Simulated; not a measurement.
# Thermal conductivity of KBr

KBr in the cubic space group Fm3̄m, with a = 6.372 Å. LDA force constants from the program, at the computed lattice constants; third-order terms from a 3 × 3 × 3 supercell, between atoms up to 4.7 Å apart, 17 × 17 × 17 phonon wavevectors.

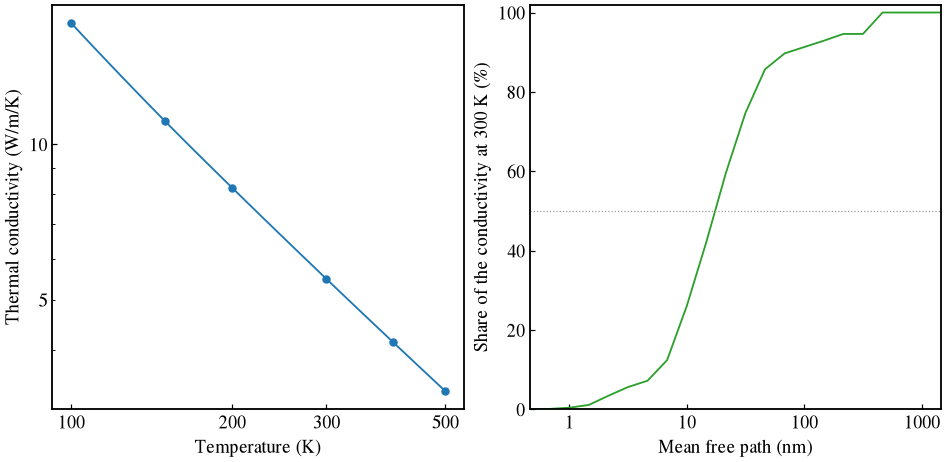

At 300 K the lattice conducts 5.5 W/m/K. From 300 K up the conductivity falls as T to the power −0.98, close to the 1/T that scattering between three phonons gives. In the relaxation-time approximation half of the heat at 300 K is carried by phonons with mean free paths under 17 nm. A film or grain of 20 nm would therefore conduct clearly worse than the bulk. Steps at the longest paths come from the finite mesh of wavevectors. Three-phonon scattering and scattering by natural isotopes are included, solved beyond the relaxation-time approximation. Four-phonon processes, which would lower the values, aren't included, nor are surfaces and defects, which limit real samples at low temperature.

Measured cost: 52 s on 1 × NVIDIA GB200 with 18 threads of Arm Neoverse V2, shared host (finite-displacement phonons and thermal conductivity, LDA, KBr, 2 atoms in the unit cell, k-mesh 6×6×6, cutoff 420 eV, q-mesh 6×6×6, third-order supercell 3×3×3, dense mesh 17×17×17).
